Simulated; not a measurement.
# Which magnetic order has the lowest energy in MnPt?

MnPt, tetragonal, space group P4/mmm (No. 123), a = 2.830 Å and c = 3.660 Å. Several collinear patterns were run to self-consistency, and a Heisenberg model was made from the exchange couplings of one of them. Level: PBEsol.

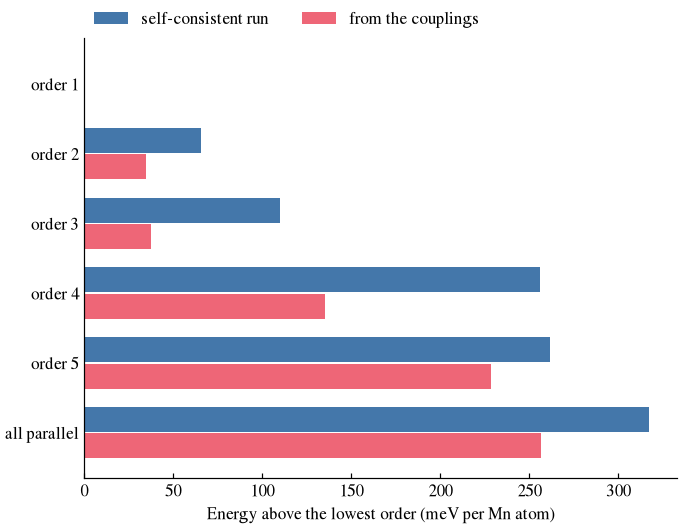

The table tells how many Mn neighbours at a given distance are antiparallel, for the strongest couplings that tell these orders apart (J in meV). Turning one neighbour from parallel to antiparallel adds 2J to the energy per atom. Other couplings, not listed, change the energies by up to 35.7 meV.

| order | of 4 at 2.83 Å (J = −22.6) | of 2 at 3.66 Å (J = 15.1) | of 4 at 4.00 Å (J = 3.23) | of 8 at 4.63 Å (J = −3.85) | of 8 at 5.42 Å (J = −7.68) | self-consistent (meV) | from couplings (meV) |
| --- | --- | --- | --- | --- | --- | --- | --- |
| order 1 | 4 | 0 | 0 | 8 | 0 | 0.00 | 0.00 |
| order 2 | 4 | 2 | 0 | 0 | 8 | 65.6 | 34.8 |
| order 3 | 2 | 0 | 4 | 4 | 8 | 110.3 | 37.8 |
| order 4 | 0 | 2 | 0 | 8 | 8 | 256.2 | 135.2 |
| order 5 | 2 | 2 | 4 | 4 | 0 | 261.5 | 228.4 |
| all parallel | 0 | 0 | 0 | 0 | 0 | 317.3 | 256.4 |

Of the six collinear orders, order 1 is lowest, 65.6 meV under order 2. The parallel order costs the most, 317.3 meV. Other patterns weren't tried. A model of fixed couplings doesn't carry over well here: taken from small rotations in the lowest state, they are off by up to 120.9 meV. The measured Néel temperature is about 970 K (arXiv:2003.11569), though the pattern of that order isn't compared here.

Unless a measurement is named, the values are calculated.

Wall times of the underlying runs (PBEsol, spin-polarised, MnPt, cutoff 420 eV), all on 4 threads of Arm Neoverse N1, shared host:

| run | atoms | k-mesh | wall time |
| --- | --- | --- | --- |
| SCF | 2 | 14×14×10 | 15 s |
| SCF | 4 | 13×10×10 | 36 s |
| SCF | 4 | 14×7×10 | 25 s |
| SCF | 4 | 13×13×13 | 29 s |
| SCF | 4 | 14×14×5 | 13 s |
| SCF | 4 | 7×14×10 | 15 s |
| SCF, exchange couplings and bands, from a saved state | 4 | 7×14×10 | 53 min |

Each time is that of one step. Some steps read the files of earlier runs, which need not all be listed here.
